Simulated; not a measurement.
# The substitutional impurity In_Si in SiC (P6_3mc) at charge −1

How does the lattice of SiC (P6_3mc) respond to In_Si at charge −1, and which states lie at the filling edge? The model is a cell of 108 host atoms with 1 Si taken out and 1 In put in.

Calculated with an electronic-structure code; plane-wave PAW DFT, r2SCAN; relaxation and single points of a defect supercell at fixed charge in a uniform background.

## Step 1: The structure

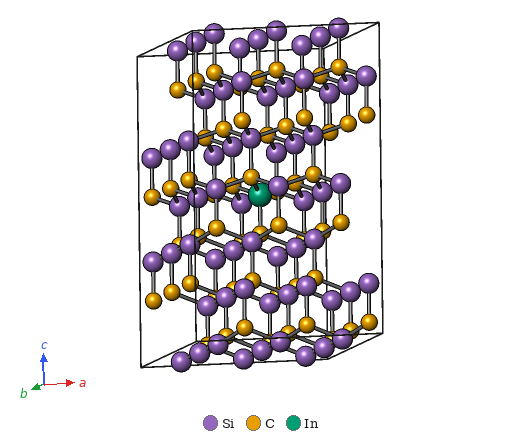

The cell as given, slightly off an axis (silicon purple, carbon orange, indium teal). Some periodic images of atoms are drawn too.

The cell holds 108 atoms: 53 Si, 54 C and 1 In. Its edges and angles: a = 9.236 Å, b = 9.236 Å, c = 15.108 Å, α = 90.0°, β = 90.0°, γ = 120.0°. It derives from SiC (space group P6_3mc). Nearest the centre at fractional (0.667, 0.667, 0.500): In101 at 0.00 Å, C71 at 1.89 Å, C107 at 1.89 Å, C59 at 1.89 Å, C104 at 1.89 Å, Si77 at 3.08 Å, Si53 at 3.08 Å, Si5 at 3.08 Å. The cell carries charge −1.

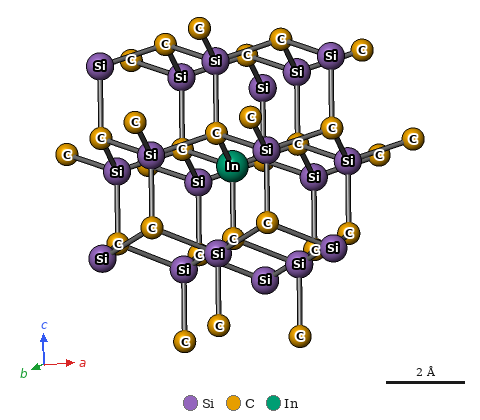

The atoms within 5 Å of the centre.

Known beforehand: the electronic dielectric constant, (7.09, 7.09, 7.35), and the static one, (10.43, 10.43, 10.95), computed on the host (DFPT, PBEsol, on the r2SCAN cell), and a cell off the functional's own equilibrium shifts the ionic part.

The cell's shortest repeat is 9.2 Å.

## Step 2: Relaxing the atoms, r2SCAN

Random displacements of about 0.05 Å break the site symmetry at the start, so that the relaxation can reach a distorted minimum if there is one. Forces are taken at one point at (¼, ¼, ¼). The cell holds 1 electron more than the neutral one, with a uniform background that keeps it neutral on the whole.

File qm1.relax/input.yaml:

```yaml
crystal:
  lattice:
    - [3.07866498, 0.0, 0.0]
    - [-1.53933249, 2.66620208, 0.0]
    - [0.0, 0.0, 15.1078644]
  atoms:
    - { symbol: Si, position: [0.33333333, 0.66666667, 0.8329854] }
    - { symbol: Si, position: [0.66666667, 0.33333333, 0.3329854] }
    - { symbol: Si, position: [0.66666667, 0.33333333, 0.66650102] }
    - { symbol: Si, position: [0.33333333, 0.66666667, 0.16650102] }
    - { symbol: Si, position: [0.0, 0.0, 0.49972248] }
    - { symbol: Si, position: [0.0, 0.0, 0.99972248] }
    - { symbol: C, position: [0.0, 0.0, 0.87436694] }
    - { symbol: C, position: [0.0, 0.0, 0.37436694] }
    - { symbol: C, position: [0.33333333, 0.66666667, 0.70799668] }
    - { symbol: C, position: [0.66666667, 0.33333333, 0.20799668] }
    - { symbol: C, position: [0.66666667, 0.33333333, 0.54152848] }
    - { symbol: C, position: [0.33333333, 0.66666667, 0.04152848] }
  supercell: [3, 3, 1]
  defects: [{ substitution: { at: 100, symbol: In } }]
total_charge: -1
basis:
  ecutwfc: 500
  xc_grid: 2
hamiltonian:
  xc: r2scan
  pseudopotentials: { kind: paw, paw: { folder: soft_1 } }
kpoints:
  mp_grid: { grid: [1, 1, 1], shift: [0.25, 0.25, 0.25] }
scf:
  occupations: { method: fixed }
  max_iter: 100
output:
  forces: true
  charged_corrections:
    epsilon: [7.09, 7.09, 7.35]
    static_epsilon: [10.43, 10.43, 10.95]
relax:
  f_tol: 0.02
  max_steps: 80
  random_displacement: { amplitude: 0.05, seed: 401 }
checkpoint:
  write: "../qm1.relax.run"
  compress: false
  write_wavefunctions: true
  write_every: 100000
```

On the command line:

```sh
dft run input.yaml --threads 4 --pin off --max-ram 15073MiB --backend cpu --events-out ev --progress --plain --runs-dir out
```

Numbers of over 12 decimals in the logs are rounded to 6 here.

Log:

```text
[... repeated set-up lines and file paths are left out, and long positions are rounded to six places ...]
Engine: dft, aarch64-unknown-linux-gnu
Pseudopotentials: kind: paw
Pseudopotential: Si, paw, valence charge 4, recommended cutoff 500 eV (meta_gga), soft_1/Si.paw
Pseudopotential: C, paw, valence charge 4, recommended cutoff 500 eV (meta_gga), soft_1/C.paw
Pseudopotential: In, paw, valence charge 13, recommended cutoff 500 eV (meta_gga), soft_1/In.paw
Functional definition: r2SCAN
  parameter k0 = 0.174
  parameter k1 = 0.065
  parameter a1 = 4.9479
  exchange = r2scan_x(k0 = k0, k1 = k1, a1 = a1)
  correlation = r2scan_c
Crystal: 108 atoms, lattice volume = 1116.095 Å³
Basis set: ecut = 500 eV, 28399 PW (Γ), exchange–correlation on 144×144×240 points (8 copies of the dense FFT grid, shifted against one another)
Bands: 329, of which v1, the nominal top of the filled ones, is band 221 counted from 1 (220 counted from 0)
Symmetry: 1 space group operations
k-points: 1
Non-local potential: Si, projectors of the file, l = 0: 2, l = 1: 2, l = 2: 1
Non-local potential: C, projectors of the file, l = 0: 2, l = 1: 2, l = 2: 1
Non-local potential: In, projectors of the file, l = 0: 2, l = 1: 2, l = 2: 2, l = 3: 1
PAW form: soft (Blöchl's): semilocal exchange-correlation on the pseudo side does not see the compensation charge
PAW frozen core: Si, regenerated for the run's functional (the file was generated under x = pbe(κ = 0.804, μ = 0.219515), c = pbe(β = 0.066725))
PAW frozen core: C, regenerated for the run's functional (the file was generated under x = pbe(κ = 0.804, μ = 0.219515), c = pbe(β = 0.066725))
PAW frozen core: In, regenerated for the run's functional (the file was generated under x = pbe(κ = 0.804, μ = 0.219515), c = pbe(β = 0.066725))
PAW one-centre angular grid: Si, 302 points (default); XC on 160 Gauss nodes
PAW one-centre angular grid: C, 302 points (default); XC on 219 of its mesh's 2255 points in the sphere
PAW one-centre angular grid: In, 590 points (default); XC on 160 Gauss nodes
Initial density: superposition of atomic densities (chi_scale 0.1, normalization cell, long waves kept (reshape's long-wave potential 0.23 eV rms))
Initial wavefunctions: pseudopotential atomic-orbital guess
Functional: x = r2scan, c = r2scan; τ floored in thin density (d = 2e-4 eV/Å³)
SCF iter   1: F=—  HF=-53146.262663 eV  |F-HF|=—  |Δ(HF+E_count)|=         —  Δρ=1.33e-1  dr2=2.46e2  dr2_τ=2.81e1  ethr=3.10e-3  ⟨swp⟩=5.0  Hψ=1125  notcnv=0  defer=105
preconditioner: auto → Resta (q_TF=auto, 2.338 Å⁻¹)  ε∞=3.8  [insulator: Δε(μ)=4.207 eV  Ē_g=13.858 eV  n_scr=244 (ndim 8)  ℏωp=23.4 eV  f_vac=0.000  ε∞_Penn≈3.8]
SCF iter   2: F=—  HF=-53085.340930 eV  |F-HF|=—  |Δ(HF+E_count)|=    6.09e1  Δρ=4.88e-2  dr2=2.52e1  dr2_τ=2.80e0  ethr=3.10e-3  ⟨swp⟩=3.0  Hψ=688  notcnv=0  defer=103
SCF iter   3: F=—  HF=-53086.835286 eV  |F-HF|=—  |Δ(HF+E_count)|=    1.49e0  Δρ=1.87e-2  dr2=2.57e0  dr2_τ=8.63e-2  ethr=3.10e-3  ⟨swp⟩=2.0  Hψ=503  notcnv=0  defer=104
SCF iter   4: F=—  HF=-53087.335313 eV  |F-HF|=—  |Δ(HF+E_count)|=   5.00e-1  Δρ=1.73e-3  dr2=2.88e-2  dr2_τ=3.57e-3  ethr=5.82e-4  ⟨swp⟩=3.0  Hψ=449  notcnv=0  defer=106
SCF iter   5: F=—  HF=-53087.338351 eV  |F-HF|=—  |Δ(HF+E_count)|=   3.04e-3  Δρ=5.00e-4  dr2=2.95e-3  dr2_τ=2.15e-4  ethr=6.51e-6  ⟨swp⟩=3.0  Hψ=442  notcnv=0  defer=106
SCF iter   6: F=—  HF=-53087.338555 eV  |F-HF|=—  |Δ(HF+E_count)|=   2.04e-4  Δρ=1.32e-4  dr2=2.45e-4  dr2_τ=2.14e-5  ethr=6.67e-7  ⟨swp⟩=2.0  Hψ=494  notcnv=0  defer=106
SCF iter   7: F=—  HF=-53087.338576 eV  |F-HF|=—  |Δ(HF+E_count)|=   2.12e-5  Δρ=3.40e-5  dr2=1.23e-5  dr2_τ=1.28e-6  ethr=5.55e-8  ⟨swp⟩=2.0  Hψ=446  notcnv=0  defer=106
SCF iter   8: F=-53087.338579 eV  HF=-53087.338579 eV  |F-HF|=3.93e-7  |Δ(HF+E_count)|=   2.90e-6  Δρ=9.11e-6  dr2=1.16e-6  dr2_τ=1.15e-7  ethr=2.26e-9  ⟨swp⟩=5.0  Hψ=941  notcnv=0
SCF 1 converged in 8 iterations: F = -53087.338579 eV  dr2 = 1.16e-6
  greatest PAW one-centre occupation: 0.982 electrons in one spin orbital (limit 2), on the In atom at site 100 (counted from 0), in its partial waves of l = 2
relax step   1: F+E_penalty+E_count = -53087.33857855 eV  Δ(F+E_penalty+E_count) = +0.000e0 eV  max|allowed force component| = 8.430e0 eV/Å  Δτ_max = 0.0000 Å  (8 SCF iters, dr2 threshold 1.00e-5 eV, accepted)
[... the SCF cycles and remarks between the steps are left out from here to the last step ...]
relax step   2: F+E_penalty+E_count = -53093.46459821 eV  Δ(F+E_penalty+E_count) = -6.126e0 eV  max|allowed force component| = 1.782e0 eV/Å  Δτ_max = 0.1996 Å  (6 SCF iters, dr2 threshold 1.00e-4 eV, accepted)
relax step   3: F+E_penalty+E_count = -53094.62639091 eV  Δ(F+E_penalty+E_count) = -1.162e0 eV  max|allowed force component| = 2.779e-1 eV/Å  Δτ_max = 0.0734 Å  (5 SCF iters, dr2 threshold 1.00e-4 eV, accepted)
relax step   4: F+E_penalty+E_count = -53094.64643417 eV  Δ(F+E_penalty+E_count) = -2.004e-2 eV  max|allowed force component| = 3.755e-2 eV/Å  Δτ_max = 0.0107 Å  (5 SCF iters, dr2 threshold 4.83e-6 eV, accepted)
SCF iter   1: F=—  HF=-53094.647443 eV  |F-HF|=—  |Δ(HF+E_count)|=         —  Δρ=1.62e-4  dr2=3.11e-4  dr2_τ=2.81e-4  ethr=9.46e-7  ⟨swp⟩=5.0  Hψ=624  notcnv=0  defer=106
SCF iter   2: F=—  HF=-53094.647456 eV  |F-HF|=—  |Δ(HF+E_count)|=   1.32e-5  Δρ=8.49e-5  dr2=7.88e-5  dr2_τ=8.01e-7  ethr=7.03e-8  ⟨swp⟩=2.0  Hψ=462  notcnv=0  defer=106
SCF iter   3: F=—  HF=-53094.646998 eV  |F-HF|=—  |Δ(HF+E_count)|=   4.58e-4  Δρ=1.55e-5  dr2=2.00e-6  dr2_τ=2.40e-7  ethr=1.78e-8  ⟨swp⟩=2.0  Hψ=410  notcnv=0  defer=103
SCF iter   4: F=—  HF=-53094.646999 eV  |F-HF|=—  |Δ(HF+E_count)|=   6.09e-7  Δρ=4.59e-6  dr2=1.76e-7  dr2_τ=1.39e-8  ethr=4.52e-10  ⟨swp⟩=2.0  Hψ=439  notcnv=0  defer=103
SCF iter   5: F=-53094.646999 eV  HF=-53094.646999 eV  |F-HF|=9.01e-9  |Δ(HF+E_count)|=   7.58e-8  Δρ=1.28e-6  dr2=2.04e-8  dr2_τ=3.08e-9  ethr=2.26e-11  ⟨swp⟩=5.0  Hψ=943  notcnv=0
SCF 5 converged in 5 iterations: F = -53094.646999 eV  dr2 = 2.04e-8
relax step   5: F+E_penalty+E_count = -53094.64699917 eV  Δ(F+E_penalty+E_count) = -5.650e-4 eV  max|allowed force component| = 6.002e-3 eV/Å  Δτ_max = 0.0022 Å  (5 SCF iters, accepted)
NSCF: frozen V_eff on 1 k-points
the band table was solved once a step of the walk had ended and its energy, with any forces and stress, was formed, with the checks that follow a solve (1761 applications of the Hamiltonian). They found nothing against the state; [...]
iter 1 solved again at ethr=4.63e-12 eV; its pass at ethr=3.10e-3 eV (dr2=2.05e-8 eV) is discarded
SCF iter   1: F=—  HF=-53094.646999 eV  |F-HF|=—  |Δ(HF+E_count)|=         —  Δρ=1.28e-6  dr2=2.05e-8  dr2_τ=3.08e-9  ethr=4.63e-12  ⟨swp⟩=1.0  Hψ=915  notcnv=0
SCF iter   2: F=-53094.646999 eV  HF=-53094.646999 eV  |F-HF|=1.30e-9  |Δ(HF+E_count)|=   1.53e-9  Δρ=5.18e-7  dr2=2.37e-9  dr2_τ=2.59e-10  ethr=4.63e-12  ⟨swp⟩=4.0  Hψ=768  notcnv=0
SCF 6 converged in 2 iterations: F = -53094.646999 eV  dr2 = 2.37e-9
NSCF: frozen V_eff on 1 k-points
the band table was solved once a step of the walk had ended and its energy, with any forces and stress, was formed, with the checks that follow a solve (1071 applications of the Hamiltonian). They found nothing against the state; [...]
SCF converged after 2 iterations
Free energy (F): -53094.646999 eV
Harris-Foulkes:  -53094.646999 eV  (|F-HF|=1.30e-9)
Internal energy: -53094.646999 eV  (E = F + TS)
E sigma→0 (E₀):  -53094.646999 eV
Fermi energy:    9.676028 eV
--- Per-component energies (eV) ---
  E_band       = 1391.810074
  E_kinetic    = 7424.262018
  E_local      = -6518.411541  (includes V_loc(G=0)·N_el)
  E_nonlocal   = 2692.654690
  E_hartree    = 2358.468839
  E_xc         = -5573.932409
  E_vxc        = -6429.595588  (∫ρ·V_xc dr)
  E_paw        = -37195.509361  (= ΣΔE_a)
  E_vpaw       = -795.468945  (= ΣTr[D̂ρ^β])
  E_aug_tail   = 0.000710  (compensation charges beyond the density's cutoff)
  E_vtau       = 301.431335  (kinetic-family band-sum trace: ∫τ·v_τ [+ j·A + Jᵃ·Aᵃ] dr)
  E_ewald      = -16277.756750
  E_core_change = -4.423194  (= ΣΔE_core)
  E_smearing   = -0.000000  (= −TS)
  E_closure    = 0.000000  (closes the sum)
  E_deformation_potential = -18.228763  (in the stress; not in F)
  Σ components = -53094.646999   (vs F -53094.646999, Δ=0.00e0)
--- Forces (eV/Å), atoms counted from 1 ---
  atom   1  Si     0.00125588    -0.00096156    -0.00335328
  atom   2  Si     0.00361842    -0.00027999    -0.00162358
  [... 2 atoms left out ...]
  atom   5  Si     0.00277907    -0.00237593    -0.00175990
  [... 47 atoms left out ...]
  atom  53  Si     0.00297836     0.00065488     0.00242132
  [... 5 atoms left out ...]
  atom  59  C     -0.00089029     0.00073290    -0.00160028
  [... 5 atoms left out ...]
  atom  65  Si     0.00150238     0.00342402     0.00162498
  [... 5 atoms left out ...]
  atom  71  C     -0.00341374    -0.00032621    -0.00035304
  [... 5 atoms left out ...]
  atom  77  Si    -0.00109490    -0.00037427     0.00008282
  [... 11 atoms left out ...]
  atom  89  Si    -0.00374856    -0.00306503    -0.00393071
  [... 11 atoms left out ...]
  atom 101  In     0.00601495    -0.00308752    -0.00091867
  [... 2 atoms left out ...]
  atom 104  C     -0.00225118     0.00099640    -0.00046794
  [... 2 atoms left out ...]
  atom 107  C     -0.00327343     0.00021753    -0.00171457
  [... 1 atom left out ...]
  max |Σ_I F_I| component: 7.08e-2 eV/Å
--- Charged-cell corrections in eV (Makov–Payne, q = -1.000 e, ε = [10.430, 10.430, 10.950]) ---
  F (periodic)     = -53094.646999  (uncorrected; the corrections below are reported, never added to it)
  E_corr1          = +0.166523  (monopole, q²α_M/2ε̄L, of the cell on which ε is isotropic)
  F Makov-Payne    = -53094.480476  (F + E_corr1; no measured alignment; for a localised charge, not one spread in a band: unchecked)
  no potential alignment in this run, which stands beside a crystal: run the host's input off dft write-host-input, and read the two finished runs by dft place-levels (neither reads a slab, a wire or a sheet, whose cell leaves a vacuum)
--- Band table (eV) ---
  k-point 0: bands = ["-6.3672", "-6.0374", "-5.8945", "-5.8613", [... 321 left out ...] "18.2481", "18.2626", "18.3147", "18.3479"]
--- Relaxed structure (5 steps of the walk, 5 accepted, 0 SCFs on fresh bases) ---
  F+E_penalty+E_count = -53094.64699917 eV   max|allowed force component| = 6.002e-3 eV/Å
  atoms:
    - { symbol: Si, position: [0.111318, 0.221549, 0.832898] }
    - { symbol: Si, position: [0.221524, 0.111348, 0.333465] }
    [... 2 atoms left out ...]
    - { symbol: Si, position: [0.002258, 0.000788, 0.500946] }
    [... 47 atoms left out ...]
    - { symbol: Si, position: [0.332157, 0.330663, 0.500931] }
    [... 5 atoms left out ...]
    - { symbol: C, position: [0.541538, 0.418834, 0.547086] }
    [... 5 atoms left out ...]
    - { symbol: Si, position: [0.332458, 0.669387, 0.501056] }
    [... 5 atoms left out ...]
    - { symbol: C, position: [0.543004, 0.789979, 0.547181] }
    [... 5 atoms left out ...]
    - { symbol: Si, position: [0.663546, 0.000475, 0.501060] }
    [... 11 atoms left out ...]
    - { symbol: Si, position: [0.663194, 0.330469, 0.500997] }
    [... 11 atoms left out ...]
    - { symbol: In, position: [0.666578, 0.666429, 0.499299] }
    [... 2 atoms left out ...]
    - { symbol: C, position: [0.665790, 0.667060, 0.358943] }
    [... 2 atoms left out ...]
    - { symbol: C, position: [0.914158, 0.791457, 0.547120] }
    [... 1 atom left out ...]
```

The job ended after 3 min (4 threads of Arm Neoverse V1, shared host; peak memory 3.1 GiB).

The steps of the relaxation:

```
step  energy less that of the first step (eV)  largest force component (eV/Å)
   1                                   0.0000                          8.4299
   2                                  -6.1260                          1.7817
   3                                  -7.2878                          0.2779
   4                                  -7.3079                          0.0376
   5                                  -7.3084                          0.0060
```

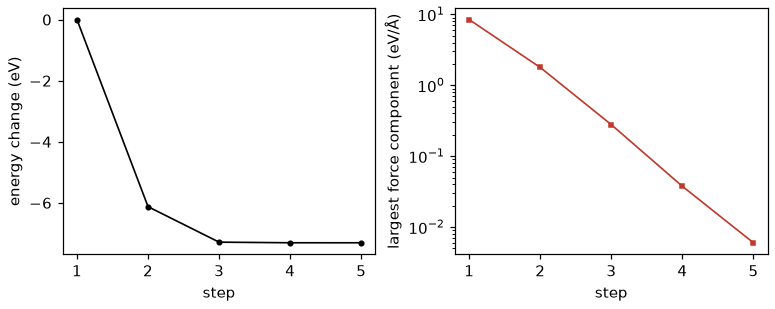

Energy and largest force along the relaxation.

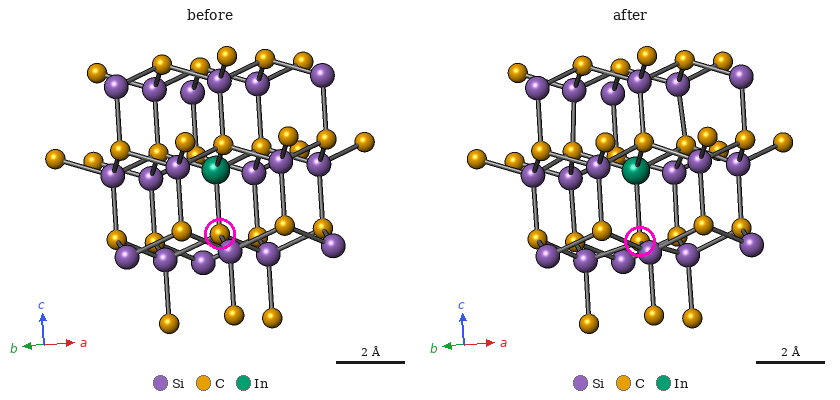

Before and after: the atoms that start within 5 Å of the centre. C104, which moves most, is ringed if it is among them.

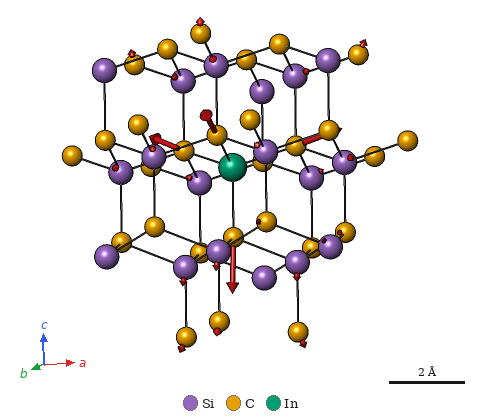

Displacements in the relaxation from the typed sites near the centre, exaggerated, the mean shift taken out; the longest in the cell stands for 0.24 Å.

The atoms that moved most (Å, from the sites as typed, ahead of the random displacement, the mean shift of all atoms taken out):

```
atom      dx      dy      dz  length
C104  -0.009   0.005  -0.237   0.237
C107   0.172   0.111   0.080   0.219
 C59  -0.010  -0.203   0.080   0.219
 C71  -0.171   0.099   0.081   0.214
Si98  -0.003   0.006  -0.044   0.045
 C70  -0.020   0.012  -0.038   0.045
Si50  -0.007   0.000  -0.044   0.045
C106   0.015   0.013  -0.040   0.044
```

The largest force component ends at 0.0060 eV/Å, within the tolerance of 0.02 eV/Å. The energy fell by 7.31 eV, counted from the randomly displaced start.

Neighbours of In101 at the end:

```
atom  distance (Å)
 C71         2.105
 C59         2.108
C107         2.108
C104         2.121
Si29         3.087
Si89         3.088
 Si5         3.094
Si53         3.095
Si77         3.099
Si65         3.100
Si98         3.110
Si50         3.111
Si62         3.116
Si63         3.120
Si99         3.121
Si51         3.122
```

(Continued in part 2 of 2.)

[Logs are printed without paths, hosts, clocks, repeated set-up lines and the standing remarks that a program may print on its own settings, such as how far it seeks lower states.]

[Hosts, paths, dates, database ids (printed as entryN), source tags and the programs' standing remarks are cut or masked in the printed files.]

[A defect's name tells the site on which it was built; relaxed atoms can leave that site.]

[For some hosts the program warned that the k-mesh of the response run may be too coarse for force constants and the static dielectric constant; such warnings are not shown here.]
